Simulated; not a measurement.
CH₄BF₂Sb: single-point calculation

System: CH₄BF₂Sb, multiplicity 3.
Method: UKS B2GP-PLYP/STO-3G.

The geometry comes from this level: PBE0-D4/def2-TZVP. Figures and captions count atoms from 1; the log counts them from 0 in places.

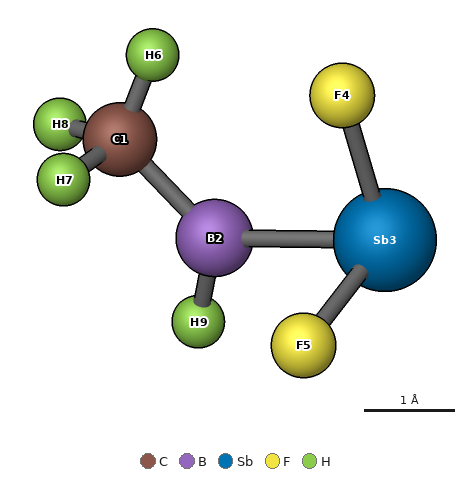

Figure 1. The structure as given in the input (ball-and-stick view, seen at a tilt; atoms are numbered from 1 in the order of the input). Sticks mark near contacts. Bond lengths as drawn: B–C 1.54 Å, B–H 1.20 Å, B–Sb 2.29 Å, C–H 1.09 to 1.11 Å and F–Sb 1.92 Å.

## Input
```yaml
crystal:
  periodic: [false, false, false]
  atoms:
    - {symbol: C, position_ang: [-1.077966, -0.352989, 0.444108]}
    - {symbol: B, position_ang: [0.417742, -0.184223, 0.759362]}
    - {symbol: Sb, position_ang: [1.942695, -0.094559, -0.945949]}
    - {symbol: F, position_ang: [0.609249, -0.370068, -2.297905]}
    - {symbol: F, position_ang: [1.771309, 1.819886, -0.924410]}
    - {symbol: H, position_ang: [-1.315001, -0.850425, -0.496984]}
    - {symbol: H, position_ang: [-1.395877, 0.699263, 0.311700]}
    - {symbol: H, position_ang: [-1.682692, -0.744243, 1.265298]}
    - {symbol: H, position_ang: [0.819044, 0.031256, 1.867679]}
basis:
  gaussian: {orbitals: STO-3G}
magnetization: {spin_polarized: true, initial_magnetization: 2}
hamiltonian: {xc: {name: B2GP-PLYP}}
output: {forces: true}
```

Hardware: 4 threads of INTEL XEON PLATINUM @ 2.10GHz, 23 GiB of memory available, shared host.

Run as:
```bash
dft run in.yaml --threads 4 --pin off --events-out ev --progress --plain --max-ram 10444MiB
```

## Output
```
Functional definition: B2GP-PLYP
  name "B2GP-PLYP"
  cite "Karton, Tarnopolsky, Lamère, Schatz & Martin, J. Phys. Chem. A 112, 12868 (2008) doi:10.1021/jp801805p"
  cite "Becke, Phys. Rev. A 38, 3098 (1988) doi:10.1103/PhysRevA.38.3098"
  cite "Lee, Yang & Parr, Phys. Rev. B 37, 785 (1988) doi:10.1103/PhysRevB.37.785"
  parameter a = 0.65
  parameter c = 0.36
  exchange = (1 - a)*b88_x + a*exact_x
  correlation = (1 - c)*lyp_c + c*(mp2_os + mp2_ss)
614 factors; integrals over basis functions are off by at most 1.1e-4 eV
mean field evaluation 1: about -177238.3421 eV, gradient 1.5e1 eV
mean field evaluation 2: about -177238.4406 eV, gradient 1.5e1 eV
mean field evaluation 4: about -177241.2588 eV, gradient 2.8e0 eV
mean field evaluation 8: about -177241.4062 eV, gradient 2.6e-1 eV
mean field evaluation 16: about -177241.4130 eV, gradient 2.3e-3 eV
mean field evaluation 32: about -177241.3750 eV, gradient 1.2e0 eV
mean field -177241.41303642 eV, -6513.5017905436 hartree, gradient 3.1e-6 eV, S^2 2.022201; 2 other end points of the search recorded, 0 dependent functions left out
22 core orbitals not correlated: weight in the atoms' cores, before any rotation towards them, 1.000 or more for the frozen orbitals, at most 0.000 for the correlated occupied ones
reference -177241.41312182 eV, -6513.5017936821 hartree; 21, 19 occupied and 8, 10 virtual orbitals, 614 factors
second order -5.76051871 eV of doubles, -0.00000000 eV of singles
the calculation of the forces begins
Total energy: -177243.48690856 eV, -6513.5780039390 hartree
Atom 0 at    -1.077966    -0.352989     0.444108 Å, force    -0.609818     1.503415    -1.155388 eV/Å
Atom 1 at     0.417742    -0.184223     0.759362 Å, force     2.513906    -0.078108     1.753756 eV/Å
Atom 2 at     1.942695    -0.094559    -0.945949 Å, force    -1.110712    -0.690420     1.401495 eV/Å
Atom 3 at     0.609249    -0.370068    -2.297905 Å, force     0.173632     0.298865    -0.254931 eV/Å
Atom 4 at     1.771309     1.819886    -0.924410 Å, force    -0.110879     0.414524    -0.469786 eV/Å
Atom 5 at    -1.315001    -0.850425    -0.496984 Å, force    -0.322290    -0.393191    -0.089755 eV/Å
Atom 6 at    -1.395877     0.699263     0.311700 Å, force    -0.837245    -0.241426    -0.113750 eV/Å
Atom 7 at    -1.682692    -0.744243     1.265298 Å, force     0.078627    -0.447229     0.120535 eV/Å
Atom 8 at     0.819044     0.031256     1.867679 Å, force     0.224779    -0.366429    -1.192177 eV/Å
Dipole moment:     0.549511    -0.026615    -0.546152 e Å
```

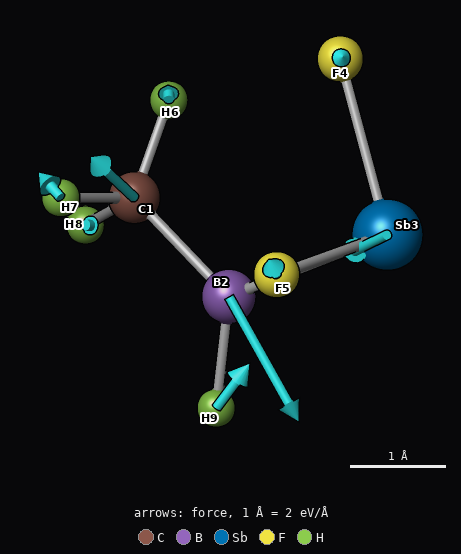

Figure 2. Forces on the atoms as teal arrows (ball-and-stick view, seen at a tilt; atoms are numbered from 1 in the order of the input). The largest act on B2 (3.07 eV/Å); C1 (1.99 eV/Å); Sb3 (1.92 eV/Å); H9 (1.27 eV/Å). The geometry is not a stationary point of this energy.

## Results in brief

- outcome: converged
- total energy: −177243.4869 eV
- mean-field energy: −177241.4131 eV
- ⟨S²⟩: 2.022
- SCF solution under orbital rotations: stable
- largest force (length of the vector): 3.066 eV/Å
- dipole moment: 3.72 D
- wall time: 2.6 s (CPU time 9.1 s)
- peak memory: 0.42 GiB

Hardware used: 4 threads of Intel Xeon Platinum 8581C. The machine was shared, and the program was a development build.
